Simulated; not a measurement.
# Co2NiSe4: properties at the relaxed cell

Aim: for Co2NiSe4, compare with the cell as listed.

Program: an electronic-structure code. Level of theory: DFT PBEsol, scalar-relativistic, plane waves, PAW. These are calculated values, not measurements.

### 1 Starting point

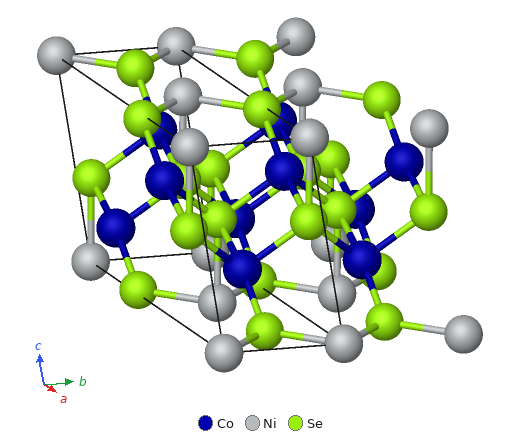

The starting structure, seen slightly off an axis (cobalt blue, nickel light grey, selenium green). 1×2×1 cells are drawn. Atoms on the faces are drawn again on the opposite ones. The cell drawn here is the conventional one.

As a file:

```
CELL_PARAMETERS angstrom
5.85963 -1.77392 -0.08022
5.85963 1.77392 -0.08022
-2.93024 0.00000 5.30271
ATOMIC_POSITIONS crystal
Co 0.26062 0.26062 0.27841
Co 0.73938 0.73938 0.72159
Ni 0.00000 0.00000 0.00000
Se 0.12334 0.12334 0.46011
Se 0.87666 0.87666 0.53989
Se 0.36291 0.36291 0.02278
Se 0.63709 0.63709 0.97722
```

It goes back to an entry of the Materials Project, which need not be the stable form.

This cell was relaxed beforehand with the same method: volume 15.63 Å³/atom, gap on the mesh none (metal).

### 2 Back to the database's cell

input.yaml reads:

```yaml
crystal:
  lattice:
    - [6.1129115603, -1.77194528, 0.0]
    - [6.1129115603, 1.77194528, 0.0]
    - [-2.9837682343, 0.0, 5.3413840134]
  atoms:
    - { symbol: Co, position: [0.25986448, 0.25986448, 0.27561865] }
    - { symbol: Co, position: [0.74013552, 0.74013552, 0.72438135] }
    - { symbol: Ni, position: [0.0, 0.0, 0.0] }
    - { symbol: Se, position: [0.12918035, 0.12918035, 0.46049716] }
    - { symbol: Se, position: [0.87081965, 0.87081965, 0.53950284] }
    - { symbol: Se, position: [0.36369462, 0.36369462, 0.02555858] }
    - { symbol: Se, position: [0.63630538, 0.63630538, 0.97444142] }
basis:
  ecutwfc: 420
kpoints:
  mp_grid: { grid: [10, 10, 8] }
hamiltonian:
  xc: pbesol
scf:
  occupations: { method: gaussian, width: 0.1 }
output:
  forces: true
  stress: true
  eigenvalues: true
  populations: true
```

The run is started by

```bash
dft run input.yaml --threads 2 --pin off --max-ram 5120MiB --backend cpu --events-out ev --progress --plain --runs-dir out
```

Output:

```text
Warning: RAYON_NUM_THREADS=2 ignored (pool sized by the plan → 2); use --threads N
Engine: dft, x86_64-unknown-linux-gnu
Pseudopotentials: kind: paw
Pseudopotential: Co, paw, valence charge 17, recommended cutoff 420 eV (normal), Co.paw
Pseudopotential: Ni, paw, valence charge 18, recommended cutoff 420 eV (normal), Ni.paw
Pseudopotential: Se, paw, valence charge 16, recommended cutoff 420 eV (normal), Se.paw
Functional definition: PBEsol
  exchange = pbesol_x
  correlation = pbesol_c
Crystal: 7 atoms, lattice volume = 115.713 Å³
Basis set: ecut = 420 eV, 2255 PW (Γ), exchange–correlation on 90×90×90 points (8 copies of the dense FFT grid, shifted against one another)
Bands: 70, of which v1, the nominal top of the filled ones, is band 58 counted from 1 (57 counted from 0)
Symmetry: 4 space group operations
Space group: C2/m (ITA 12), of the structure as read, at distance tolerance 4.9e-5 Å
k-points: 227 of 800
Non-local potential: Co, projectors of the file, l = 0: 3, l = 1: 2, l = 2: 3, l = 3: 1
Non-local potential: Ni, projectors of the file, l = 0: 3, l = 1: 2, l = 2: 3, l = 3: 1
Non-local potential: Se, projectors of the file, l = 0: 2, l = 1: 2, l = 2: 3, l = 3: 1
PAW form: soft (Blöchl's): semilocal exchange-correlation on the pseudo side does not see the compensation charge
PAW frozen core: Co, regenerated for the run's functional, and the local potential with it (the file was generated under x = pbe(κ = 0.804, μ = 0.2195149727645171), c = pbe(β = 0.06672455060314922))
PAW frozen core: Ni, regenerated for the run's functional, and the local potential with it (the file was generated under x = pbe(κ = 0.804, μ = 0.2195149727645171), c = pbe(β = 0.06672455060314922))
PAW frozen core: Se, regenerated for the run's functional, and the local potential with it (the file was generated under x = pbe(κ = 0.804, μ = 0.2195149727645171), c = pbe(β = 0.06672455060314922))
PAW one-centre angular grid: Co, 590 points (default); XC on 64 Gauss nodes
PAW one-centre angular grid: Ni, 590 points (default); XC on 64 Gauss nodes
PAW one-centre angular grid: Se, 590 points (default); XC on 64 Gauss nodes
Initial density: superposition of atomic densities (neutral atoms: chi_scale 0, normalization atom), corrected by the library's trained network
Initial wavefunctions: pseudopotential atomic-orbital guess
Functional: x = pbesol(κ = 0.804, μ = 0.12345679012345678), c = pbesol(β = 0.046)
SCF iter   1: F=—  HF=-37690.069509 eV  |F-HF|=—  |Δ(HF+E_count)|=         —  Δρ=1.24e-2  dr2=9.75e-2  ethr=1.77e-3  ⟨swp⟩=5.1  Hψ=54274  notcnv=0  defer=128
preconditioner: auto → LDOS  [metal: Δε(μ)=0.001 eV  Ē_g=8.744 eV  σ=0.100 eV  W_gap=0.01  n_scr=38 (ndim 8)  ℏωp=24.9 eV  f_vac=0.042  D(μ)=4.74/eV (n_scr^D=38)  β→1.0]
SCF iter   2: F=—  HF=-37690.075449 eV  |F-HF|=—  |Δ(HF+E_count)|=   5.94e-3  Δρ=1.33e-2  dr2=1.09e-1  ethr=8.40e-5  ⟨swp⟩=2.0  Hψ=32729  notcnv=0  defer=1548
SCF iter   3: F=—  HF=-37690.055667 eV  |F-HF|=—  |Δ(HF+E_count)|=   1.98e-2  Δρ=3.89e-3  dr2=1.21e-2  ethr=8.40e-5  ⟨swp⟩=2.0  Hψ=28003  notcnv=0  defer=1548
SCF iter   4: F=—  HF=-37690.054278 eV  |F-HF|=—  |Δ(HF+E_count)|=   1.39e-3  Δρ=1.52e-3  dr2=1.87e-3  ethr=1.04e-5  ⟨swp⟩=2.0  Hψ=18232  notcnv=0  defer=1548
SCF iter   5: F=—  HF=-37690.054092 eV  |F-HF|=—  |Δ(HF+E_count)|=   1.86e-4  Δρ=4.91e-4  dr2=2.39e-4  ethr=1.62e-6  ⟨swp⟩=2.1  Hψ=17089  notcnv=0  defer=1548
SCF iter   6: F=—  HF=-37690.054065 eV  |F-HF|=—  |Δ(HF+E_count)|=   2.75e-5  Δρ=1.96e-4  dr2=3.92e-5  ethr=2.06e-7  ⟨swp⟩=2.0  Hψ=19293  notcnv=0  defer=1548
SCF iter   7: F=—  HF=-37690.054150 eV  |F-HF|=—  |Δ(HF+E_count)|=   8.53e-5  Δρ=3.63e-5  dr2=4.96e-7  ethr=3.38e-8  ⟨swp⟩=1.3  Hψ=14403  notcnv=0  defer=1548
SCF iter   8: F=—  HF=-37690.054150 eV  |F-HF|=—  |Δ(HF+E_count)|=   2.73e-7  Δρ=2.10e-5  dr2=3.48e-7  ethr=8.62e-11  ⟨swp⟩=9.9  Hψ=84395  notcnv=0
SCF iter   9: F=-37690.054150 eV  HF=-37690.054150 eV  |F-HF|=3.58e-9  |Δ(HF+E_count)|=   1.05e-8  Δρ=3.34e-6  dr2=8.77e-9  ethr=8.62e-11  ⟨swp⟩=3.0  Hψ=57458  notcnv=0
SCF 1 converged in 9 iterations: F = -37690.054150 eV  dr2 = 8.77e-9
SCF converged after 9 iterations
Free energy (F): -37690.054150 eV
Harris-Foulkes:  -37690.054150 eV  (|F-HF|=3.58e-9)
Internal energy: -37690.030781 eV  (E = F + TS)
E sigma→0 (E₀):  -37690.042465 eV
Entropy (-TS):   -0.023370 eV (-3.339 meV/atom)
Fermi energy:    12.928926 eV
--- Per-component energies (eV) ---
  E_band       = -2325.868473
  E_kinetic    = 1667.354093
  E_local      = -20368.847416  (includes V_loc(G=0)·N_el)
  E_nonlocal   = -800.770142
  E_hartree    = 9369.743838
  E_xc         = -812.252644
  E_vxc        = -909.632598  (∫ρ·V_xc dr)
  E_paw        = -12046.629004  (= ΣΔE_a)
  E_vpaw       = -653.457641  (= ΣTr[D̂ρ^β])
  E_aug_tail   = -0.001864  (compensation charges beyond the density's cutoff)
  E_ewald      = -14703.235571
  E_core_change = 4.607929  (= ΣΔE_core)
  E_smearing   = -0.023370  (= −TS)
  E_closure    = 0.000000  (closes the sum)
  Σ components = -37690.054150   (vs F -37690.054150, Δ=0.00e0)
--- Forces (eV/Å), atoms counted from 1 ---
  atom   1  Co    -0.13371251     0.00000000     0.06398297
  atom   2  Co     0.13371251     0.00000000    -0.06398297
  atom   3  Ni     0.00000000     0.00000000     0.00000000
  atom   4  Se     0.01957169     0.00000000     0.01136575
  atom   5  Se    -0.01957169     0.00000000    -0.01136575
  atom   6  Se    -0.06628450     0.00000000    -0.08919174
  atom   7  Se     0.06628450     0.00000000     0.08919174
  max |Σ_I F_I| component: 1.39e-17 eV/Å
--- Stress (GPa, compression-positive) ---
       -5.880964       0.000000      -0.773250
        0.000000      -4.052500       0.000000
       -0.773252       0.000000      -4.714925
  P = ⅓ Tr σ = -4.8828 GPa (-48.828 kbar)
--- Band table (eV; the first three rows and the last of 227) ---
  k-point 0: bands = ["-89.8942", "-81.5237", "-81.5233", "-50.5035", "-50.4637", "-50.4189", "-44.9974", "-44.9957", "-44.9791", "-44.9760", "-44.9661", "-44.9646", "-35.4756", "-35.4732", "-35.4729", "-35.4716", "-35.4405", "-35.4394", "-35.4371", "-35.4368", "-35.4264", "-35.4246", "-35.4156", "-35.4141", "-35.4096", "-35.4095", "-35.4017", "-35.4016", "-35.3795", "-35.3794", "-35.3789", "-35.3766", "-2.6592", "-0.5672", "-0.3694", "-0.1985", "5.7248", "6.0291", "6.8595", "8.7352", "8.7713", "9.2439", "9.5698", "9.5997", "9.8425", "10.7664", "11.1161", "11.1450", "11.4015", "11.4516", "11.4979", "11.6944", "11.8596", "12.2241", "12.3177", "12.6103", "12.7442", "12.9882", "13.2522", "14.0246", "14.4512", "14.9833", "15.0134", "17.0694", "17.1860", "17.4351", "18.4635", "19.9276", "20.2209", "20.4422"]
  k-point 1: bands = ["-89.8942", "-81.5237", "-81.5233", "-50.5035", "-50.4637", "-50.4189", "-44.9974", "-44.9957", "-44.9790", "-44.9761", "-44.9661", "-44.9646", "-35.4756", "-35.4732", "-35.4729", "-35.4716", "-35.4405", "-35.4394", "-35.4371", "-35.4368", "-35.4264", "-35.4246", "-35.4156", "-35.4141", "-35.4096", "-35.4095", "-35.4017", "-35.4016", "-35.3795", "-35.3794", "-35.3789", "-35.3766", "-2.6011", "-0.6913", "-0.3659", "-0.2117", "5.8001", "6.2132", "6.9568", "8.7093", "8.7752", "9.2599", "9.6032", "9.6398", "9.7671", "10.7539", "11.0238", "11.0755", "11.2085", "11.4392", "11.4928", "11.7271", "11.7432", "12.1929", "12.4417", "12.4978", "12.6873", "12.8119", "13.3108", "14.0927", "14.4862", "14.7443", "15.0088", "17.0002", "17.5041", "17.8293", "18.7159", "20.0182", "20.4171", "20.5672"]
  k-point 2: bands = ["-89.8942", "-81.5237", "-81.5234", "-50.5035", "-50.4637", "-50.4189", "-44.9972", "-44.9958", "-44.9788", "-44.9764", "-44.9660", "-44.9647", "-35.4756", "-35.4732", "-35.4729", "-35.4716", "-35.4405", "-35.4394", "-35.4371", "-35.4368", "-35.4265", "-35.4246", "-35.4155", "-35.4142", "-35.4096", "-35.4095", "-35.4017", "-35.4016", "-35.3795", "-35.3794", "-35.3789", "-35.3766", "-2.4304", "-0.9942", "-0.3778", "-0.2436", "6.0495", "6.6517", "7.2228", "8.6250", "8.7837", "9.3028", "9.5402", "9.7006", "9.7488", "10.5387", "10.7623", "10.7805", "10.9742", "11.4465", "11.5050", "11.5154", "11.7627", "12.1864", "12.1947", "12.5585", "12.6344", "12.7332", "13.3199", "14.1360", "14.2474", "14.7158", "15.0101", "17.0700", "17.9914", "18.5540", "19.2994", "20.2794", "20.2986", "20.9918"]
  k-point 226: bands = ["-89.8942", "-81.5236", "-81.5234", "-50.5035", "-50.4637", "-50.4189", "-44.9971", "-44.9959", "-44.9783", "-44.9769", "-44.9659", "-44.9648", "-35.4755", "-35.4737", "-35.4724", "-35.4717", "-35.4403", "-35.4396", "-35.4371", "-35.4368", "-35.4262", "-35.4248", "-35.4151", "-35.4146", "-35.4098", "-35.4093", "-35.4017", "-35.4016", "-35.3800", "-35.3791", "-35.3789", "-35.3764", "-1.8610", "-1.6895", "-0.3956", "-0.3601", "6.7899", "7.1793", "8.2093", "8.3171", "8.8088", "8.9617", "9.0260", "9.1154", "9.6387", "9.7759", "10.7105", "10.7230", "11.1428", "11.3253", "11.3613", "11.6544", "12.0132", "12.2709", "12.3039", "12.5995", "13.0085", "13.0124", "13.0199", "13.5195", "14.1086", "14.2552", "14.8186", "17.9411", "18.0787", "18.5311", "19.5351", "20.7830", "20.8054", "21.1237"]
--- Löwdin populations: 7 sites ---
  site symbol       q [e]
     0     Co     16.5453
     1     Co     16.5453
     2     Ni     17.4569
     3     Se     16.1476
     4     Se     16.1476
     5     Se     16.2444
     6     Se     16.2444
  spilling = 0.005764 (of n_electrons = 116.000000)
```

Wall time 21 s (2 threads of AMD EPYC 9R45 (Zen 5), shared host); peak memory 1.4 GiB.

Site by site:

```tsv
atom	Löwdin electrons
Co1	16.55
Co2	16.55
Ni3	17.46
Se4	16.15
Se5	16.15
Se6	16.24
Se7	16.24
```

The Löwdin counts miss 0.67 of the 116 electrons, which the atomic orbitals do not span, so they are no charges.

(Continued in part 2 of 2.)
